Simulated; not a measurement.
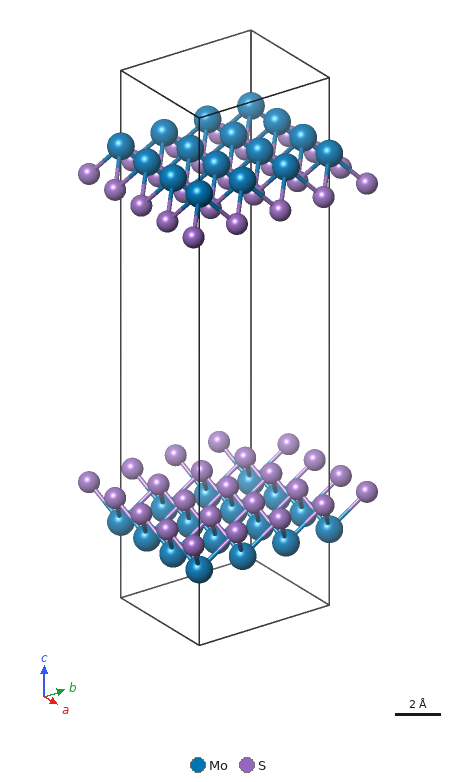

Figure 1. The input geometry (ball-and-stick view of the 3 × 3 repeat of the cell, with the vacuum cut short, seen slightly off an axis; bonded neighbours outside the cell are drawn too). Near neighbours in the crystal (not all of them lie inside the picture): Mo has 3 S at 2.39 Å; S has 3 Mo at 2.39 Å.

# Single-point calculation of MoS

System: MoS (slab, 4 atoms in the cell).
Method: DFT, PBEsol, plane waves, PAW, Ueff = 5 eV on Mo d, no spin polarisation.

The structure derives from a Materials Project entry. Figures and captions count atoms from 1; the log counts them from 0 in places.

## Input
```yaml
crystal:
  lattice:
    - [3.1415002775, 0.0, 0.0]
    - [-1.5707501387, 2.7206190463, 0.0]
    - [0.0, 0.0, 32.3373047485]
  atoms:
    - { symbol: Mo, position: [0.0, 0.0, 0.2319302755] }
    - { symbol: S, position: [0.3333333333, 0.6666666667, 0.2801126212] }
    - { symbol: S, position: [0.3333333333, 0.6666666667, 0.7198873788] }
    - { symbol: Mo, position: [0.0, 0.0, 0.7680697245] }
basis:
  ecutwfc: 420
kpoints:
  mp_grid: { grid: [9, 9, 1] }
hamiltonian:
  xc: pbesol
  hubbard: { sites: [{ species: Mo, l: d, u_eff: 5.0 }], double_counting: amf }
scf:
  occupations: { method: gaussian, width: 0.05 }
output:
  forces: true
  eigenvalues: true
  stress: true
efield:
  axis: 3
  dipole_correction: true
  ramp_width: 0.04
```

Run as:
```bash
dft run input.yaml --threads 1 --pin off --max-ram 2560MiB --backend cpu --events-out ev --progress --plain --runs-dir out
```

## What the program printed
```
Mo: projections on atomic orbitals take those of the free atom [Ar 3d10] 4s2 4p6 4d5 5s1, of charge +0.00 (hamiltonian.pseudopotentials.projection_atoms); the dataset's partial waves leave at most 6.0e-6 of an orbital's norm unspanned inside its sphere
S: projections on atomic orbitals take those of the free atom [Ne] 3s2 3p4, of charge +0.00 (hamiltonian.pseudopotentials.projection_atoms); the dataset's partial waves leave at most 1.6e-7 of an orbital's norm unspanned inside its sphere
Engine: dft, aarch64-unknown-linux-gnu
Pseudopotentials: kind: paw
Pseudopotential: Mo, paw, valence charge 14, recommended cutoff 420 eV (normal), Mo.paw
Pseudopotential: S, paw, valence charge 6, recommended cutoff 420 eV (normal), S.paw
Functional definition: PBEsol
  exchange = pbesol_x
  correlation = pbesol_c
Crystal: 4 atoms, lattice volume = 276.381 Å³
Basis set: ecut = 420 eV, 5317 PW (Γ), exchange–correlation on 48×48×450 points (8 copies of the dense FFT grid, shifted against one another)
Bands: 24, of which v1, the nominal top of the filled ones, is band 20 counted from 1 (19 counted from 0)
Symmetry: 6 space group operations
k-points: 12 of 81 (time reversal used)
Non-local potential: Mo, projectors of the file, l = 0: 3, l = 1: 2, l = 2: 2, l = 3: 1
Non-local potential: S, projectors of the file, l = 0: 2, l = 1: 2, l = 2: 2
PAW form: soft (Blöchl's): semilocal exchange-correlation on the pseudo side does not see the compensation charge
PAW frozen core: Mo, regenerated for the run's functional, and the local potential with it (the file was generated under x = pbe(κ = 0.804, μ = 0.2195149727645171), c = pbe(β = 0.06672455060314922))
PAW frozen core: S, regenerated for the run's functional, and the local potential with it (the file was generated under x = pbe(κ = 0.804, μ = 0.2195149727645171), c = pbe(β = 0.06672455060314922))
PAW one-centre angular grid: Mo, 590 points (default); XC on 64 Gauss nodes
PAW one-centre angular grid: S, 110 points (default); XC on 64 Gauss nodes
Initial density: superposition of atomic densities (neutral atoms: chi_scale 0, normalization atom)
Initial wavefunctions: pseudopotential atomic-orbital guess
Functional: x = pbesol(κ = 0.804, μ = 0.12345679012345678), c = pbesol(β = 0.046)
SCF iter   1: F=—  HF=-11566.047880 eV  |F-HF|=—  |Δ(HF+E_count)|=         —  Δρ=4.68e-2  dr2=1.27e1  ethr=3.10e-3  p=0.000 e·Å  D=1.64e-14 V/Å  ΔV_dip=-0.00 eV  dr2_dipole=6.04e-8  V_vac-E_F(+/−)=5.31/5.31 eV  ⟨swp⟩=7.5  Hψ=1487  notcnv=0
efield: sawtooth ramp at fractional position 0.9800 (placed from the atoms, in the widest stretch of the axis that holds none; the zero of the levels goes with the place), width 0.0400; the density the first Hamiltonian is built on has a dipole p = 0.000 e·Å; the dipole correction subtracts the counter field D = 1.64e-14 V/Å, which shifts the + side's vacuum level by -0.00 eV against the − side's; the planar-averaged density in the ramp window peaks in size at 3.7e-6 e/Å³. `efield.ramp_position` is left out, and this cell has another vacuum in which the ramp fits: it would begin at 0.4800. With the ramp there the field meets the layers in another order: in general a different system, not this one with shifted levels. To fix the choice set `efield.ramp_position` to one of the two positions. That makes the deck a different calculation: no resume, pass or `ramp:` run of it reads a state saved before the change, this run's included, so run the changed deck from the start
preconditioner: auto → Resta (q_TF=auto, 1.977 Å⁻¹)  ε∞=3.7  [insulator: Δε(μ)=0.237 eV  Ē_g=6.671 eV  σ=0.050 eV  W_gap=1.00  n_scr=20 (ndim 8)  ℏωp=10.9 eV  f_vac=0.637  D(μ)=0.02/eV (n_scr^D=0)  ε∞_Penn≈3.7  vacuum switching on, ρ_ref=3.2e-3 e/Å³]
SCF iter   2: F=—  HF=-11564.717707 eV  |F-HF|=—  |Δ(HF+E_count)|=    1.33e0  Δρ=3.11e-2  dr2=1.34e1  ethr=3.10e-3  p=0.000 e·Å  D=2.20e-4 V/Å  ΔV_dip=-0.01 eV  dr2_dipole=2.77e-2  V_vac-E_F(+/−)=5.11/5.12 eV  ⟨swp⟩=3.7  Hψ=806  notcnv=0
preconditioner: auto → LDOS  [insulator: Δε(μ)=0.084 eV  Ē_g=5.188 eV  σ=0.050 eV  W_gap=0.51  n_scr=20 (ndim 8)  ℏωp=10.9 eV  f_vac=0.638  D(μ)=9.98/eV (n_scr^D=92)  ε∞_Penn≈5.4  β→1.0]
SCF iter   3: F=—  HF=-11563.861764 eV  |F-HF|=—  |Δ(HF+E_count)|=   8.56e-1  Δρ=1.75e-2  dr2=1.15e0  ethr=3.10e-3  p=-0.000 e·Å  D=-1.25e-4 V/Å  ΔV_dip=0.00 eV  dr2_dipole=5.25e-5  V_vac-E_F(+/−)=5.01/5.00 eV  ⟨swp⟩=3.5  Hψ=675  notcnv=0
SCF iter   4: F=—  HF=-11563.542549 eV  |F-HF|=—  |Δ(HF+E_count)|=   3.19e-1  Δρ=3.55e-3  dr2=5.73e-2  ethr=2.87e-3  p=0.000 e·Å  D=2.70e-4 V/Å  ΔV_dip=-0.01 eV  dr2_dipole=1.60e-2  V_vac-E_F(+/−)=4.60/4.61 eV  ⟨swp⟩=8.3  Hψ=2232  notcnv=0
automatic band count: the SCF goes on with 28 bands, as 24 were too few: the levels above may hold too much charge
SCF iter   5: F=—  HF=-11563.545476 eV  |F-HF|=—  |Δ(HF+E_count)|=   2.93e-3  Δρ=1.56e-3  dr2=7.11e-3  ethr=1.43e-4  p=-0.000 e·Å  D=-1.72e-5 V/Å  ΔV_dip=0.00 eV  dr2_dipole=1.16e-3  V_vac-E_F(+/−)=4.41/4.41 eV  ⟨swp⟩=2.9  Hψ=633  notcnv=0  defer=22
SCF iter   6: F=—  HF=-11563.547274 eV  |F-HF|=—  |Δ(HF+E_count)|=   1.80e-3  Δρ=5.81e-4  dr2=1.52e-3  ethr=1.78e-5  p=0.001 e·Å  D=5.35e-4 V/Å  ΔV_dip=-0.02 eV  dr2_dipole=1.44e-4  V_vac-E_F(+/−)=4.36/4.38 eV  ⟨swp⟩=2.2  Hψ=455  notcnv=0  defer=22
SCF iter   7: F=—  HF=-11563.547840 eV  |F-HF|=—  |Δ(HF+E_count)|=   5.66e-4  Δρ=6.18e-4  dr2=3.97e-3  ethr=3.81e-6  p=-0.000 e·Å  D=-8.75e-5 V/Å  ΔV_dip=0.00 eV  dr2_dipole=8.82e-4  V_vac-E_F(+/−)=4.37/4.37 eV  ⟨swp⟩=2.1  Hψ=456  notcnv=0  defer=22  recentre
SCF iter   8: F=—  HF=-11563.547457 eV  |F-HF|=—  |Δ(HF+E_count)|=   3.83e-4  Δρ=1.67e-4  dr2=1.88e-4  ethr=3.81e-6  p=-0.000 e·Å  D=-1.09e-5 V/Å  ΔV_dip=0.00 eV  dr2_dipole=4.19e-5  V_vac-E_F(+/−)=4.37/4.37 eV  ⟨swp⟩=2.0  Hψ=403  notcnv=0  defer=22
SCF iter   9: F=—  HF=-11563.547483 eV  |F-HF|=—  |Δ(HF+E_count)|=   2.62e-5  Δρ=6.55e-5  dr2=1.37e-5  ethr=4.69e-7  p=-0.000 e·Å  D=-2.20e-5 V/Å  ΔV_dip=0.00 eV  dr2_dipole=5.10e-6  V_vac-E_F(+/−)=4.37/4.37 eV  ⟨swp⟩=2.2  Hψ=427  notcnv=0  defer=22
SCF iter  10: F=—  HF=-11563.547330 eV  |F-HF|=—  |Δ(HF+E_count)|=   1.53e-4  Δρ=4.62e-5  dr2=9.71e-6  ethr=3.42e-8  p=-0.000 e·Å  D=-3.26e-5 V/Å  ΔV_dip=0.00 eV  dr2_dipole=5.18e-7  V_vac-E_F(+/−)=4.37/4.37 eV  ⟨swp⟩=2.4  Hψ=526  notcnv=0  defer=27
SCF iter  11: F=—  HF=-11563.547335 eV  |F-HF|=—  |Δ(HF+E_count)|=   4.99e-6  Δρ=1.63e-5  dr2=8.69e-7  ethr=2.43e-8  p=0.000 e·Å  D=3.78e-5 V/Å  ΔV_dip=-0.00 eV  dr2_dipole=3.63e-7  V_vac-E_F(+/−)=4.37/4.37 eV  ⟨swp⟩=2.0  Hψ=520  notcnv=0  defer=27
SCF iter  12: F=—  HF=-11563.547336 eV  |F-HF|=—  |Δ(HF+E_count)|=   9.85e-7  Δρ=8.42e-6  dr2=9.68e-7  ethr=2.17e-9  p=0.000 e·Å  D=7.96e-6 V/Å  ΔV_dip=-0.00 eV  dr2_dipole=8.24e-7  V_vac-E_F(+/−)=4.37/4.37 eV  ⟨swp⟩=2.1  Hψ=517  notcnv=0  defer=27
SCF iter  13: F=—  HF=-11563.547337 eV  |F-HF|=—  |Δ(HF+E_count)|=   1.29e-7  Δρ=6.39e-6  dr2=4.26e-7  ethr=2.17e-9  p=0.000 e·Å  D=4.74e-6 V/Å  ΔV_dip=-0.00 eV  dr2_dipole=2.44e-7  V_vac-E_F(+/−)=4.37/4.37 eV  ⟨swp⟩=1.5  Hψ=335  notcnv=0  defer=27
SCF iter  14: F=-11563.547337 eV  HF=-11563.547337 eV  |F-HF|=8.46e-9  |Δ(HF+E_count)|=   7.59e-9  Δρ=1.15e-6  dr2=6.74e-9  ethr=2.50e-10  p=0.000 e·Å  D=4.62e-7 V/Å  ΔV_dip=-0.00 eV  dr2_dipole=3.51e-9  V_vac-E_F(+/−)=4.37/4.37 eV  ⟨swp⟩=10.0  Hψ=1709  notcnv=0
SCF 1 converged in 14 iterations: F = -11563.547337 eV  dr2 = 6.74e-9
  greatest PAW one-centre occupation: 0.999 electrons in one spin orbital (limit 2), on the Mo atom at site 0 (counted from 0), in its partial waves of l = 0
```

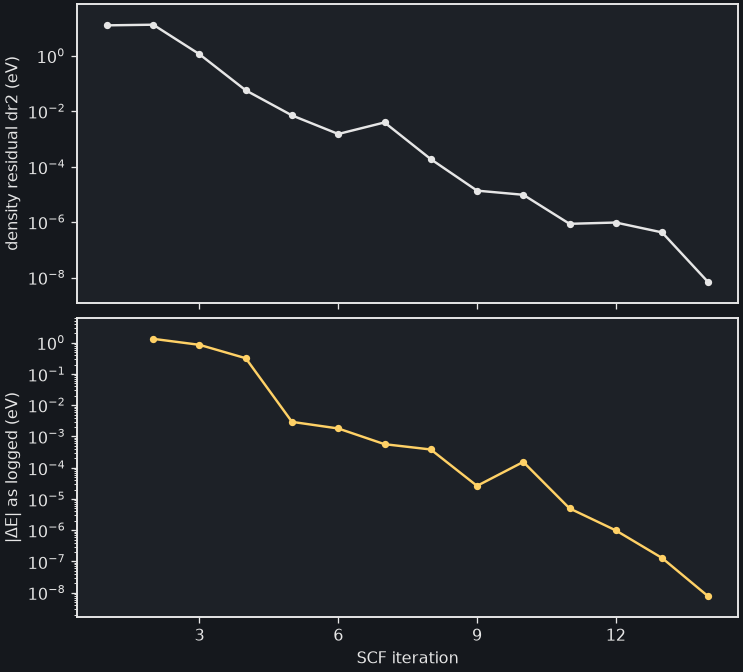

Figure 2. Convergence of the self-consistent field: density residual dr2 and size of the energy change against the SCF iteration. The residual comes down, with one marked jump up, by a factor of about 2.5, at step 7.

```
SCF converged after 14 iterations
Free energy (F): -11563.547337 eV
Harris-Foulkes:  -11563.547337 eV  (|F-HF|=8.46e-9)
Internal energy: -11563.546216 eV  (E = F + TS)
E sigma→0 (E₀):  -11563.546776 eV
Entropy (-TS):   -0.001121 eV (-0.280 meV/atom)
Fermi energy:    -0.319157 eV
Dipole field:    D = -0.000067 V/Å  (p = -0.000103 e·Å, saw-weighted, corrected)
Work function:   Φ+ = 4.3690 eV   Φ− = 4.3669 eV
Levels:          The Fermi level and band energies are counted from a zero that moves with the ramp; work functions are not
--- Per-component energies (eV) ---
  E_band       = -785.807161
  E_kinetic    = 1084.474241
  E_local      = -17433.277611  (includes V_loc(G=0)·N_el)
  E_nonlocal   = 347.462277
  E_hartree    = 8069.183082
  E_xc         = -550.471642
  E_vxc        = -622.895364  (∫ρ·V_xc dr)
  E_hubbard    = -0.158845  (on-site DFT+U / exact-exchange correction)
  E_vhub       = -0.317688  (the Hubbard potential's part of the band-sum identity)
  E_paw        = -7455.596483  (= ΣΔE_a)
  E_vpaw       = -299.621475  (= ΣTr[D̂ρ^β])
  E_aug_tail   = 0.000068  (compensation charges beyond the density's cutoff)
  E_efield     = 0.000000  (sawtooth field / dipole correction)
  E_vefield    = 0.000000  (∫n·V_field dr)
  E_ewald      = 4374.296200
  E_core_change = 0.542497  (= ΣΔE_core)
  E_smearing   = -0.001121  (= −TS)
  E_closure    = -0.000000  (closes the sum)
  Σ components = -11563.547337   (vs F -11563.547337, Δ=0.00e0)
DFT+U double counting: amf (around mean field; hamiltonian.hubbard.double_counting)
--- Forces (eV/Å), atoms counted from 1 ---
  atom   1  Mo     0.00000000    -0.00000000     1.01969273
  atom   2  S     -0.00000000     0.00000000    -1.01968531
  atom   3  S      0.00000000     0.00000000     1.01971039
  atom   4  Mo    -0.00000000    -0.00000000    -1.01967427
  max |Σ_I F_I| component: 4.35e-5 eV/Å
--- Stress (GPa, compression-positive) ---
       -5.300850       0.000000      -0.000000
        0.000000      -5.300850       0.000000
       -0.000000       0.000000      -1.841937
  P = ⅓ Tr σ = -4.1479 GPa (-41.479 kbar)
--- Band table (eV; the first three rows and the last of 12) ---
  k-point 0: bands = ["-61.3412", "-61.3412", "-35.5416", "-35.5416", "-35.1962", "-35.1962", "-35.1962", "-35.1962", "-14.4424", "-14.4424", "-5.6097", "-5.6096", "-2.7558", "-2.7558", "-2.7558", "-2.7558", "-0.7535", "-0.7535", "-0.6259", "-0.6258", "-0.2515", "-0.2515", "-0.2515", "-0.2515", "2.4651", "2.4651", "2.4652", "2.4652"]
  k-point 1: bands = ["-61.3369", "-61.3369", "-35.5343", "-35.5343", "-35.2416", "-35.2416", "-35.2069", "-35.2069", "-14.3052", "-14.3052", "-5.3867", "-5.3867", "-3.3011", "-3.3011", "-2.7524", "-2.7524", "-0.9814", "-0.9814", "-0.6938", "-0.6938", "-0.2294", "-0.2293", "0.1502", "0.1503", "2.2407", "2.2409", "2.5594", "2.5595"]
  k-point 2: bands = ["-61.3255", "-61.3255", "-35.5157", "-35.5157", "-35.3553", "-35.3553", "-35.2340", "-35.2340", "-13.9296", "-13.9296", "-5.0245", "-5.0245", "-4.1648", "-4.1647", "-2.8560", "-2.8560", "-1.3885", "-1.3885", "-0.9208", "-0.9208", "0.0967", "0.0967", "0.5270", "0.5270", "2.6066", "2.6072", "2.6752", "2.6752"]
  k-point 11: bands = ["-61.2956", "-61.2956", "-35.4772", "-35.4772", "-35.4657", "-35.4657", "-35.4522", "-35.4522", "-12.7912", "-12.7911", "-5.8122", "-5.8122", "-4.7921", "-4.7920", "-3.7205", "-3.7204", "-1.4112", "-1.4112", "-1.2153", "-1.2152", "1.1758", "1.1758", "1.3372", "1.3372", "3.5320", "3.5320", "5.6698", "5.6698"]
Occupation matrices written to [file]
```

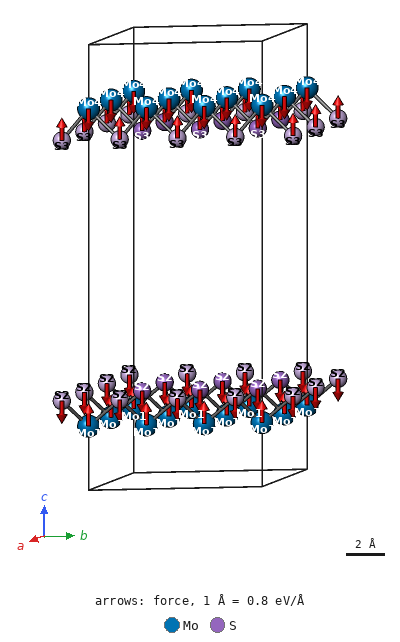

Figure 3. Forces on the atoms as red arrows (ball-and-stick view of the 2 × 3 repeat of the cell, with the vacuum cut short, seen slightly off an axis; neighbours outside the cell are drawn fainter; atoms are numbered from 1 in the order of the input). The largest act on S3 (1.02 eV/Å); Mo1 (1.02 eV/Å); S2 (1.02 eV/Å); Mo4 (1.02 eV/Å). The geometry is not a stationary point of this energy.

## Results in brief

```csv
quantity,value
outcome,converged
electrons treated,40
free energy,−11563.5473 eV
Fermi energy,−0.319 eV
gap on the k-point mesh,0.14 eV
largest force (length of the vector),1.020 eV/Å
hardware,"1 thread of Arm Neoverse V1, 24 GiB of memory available, shared host"
wall time,15 s
peak memory,0.52 GiB
```

## Notes

Settings chosen away from the usual ones: hamiltonian.hubbard set to {"sites": [{"species": "Mo", "l": "d", "u_eff": 5.0}], "double_counting": "amf"}.
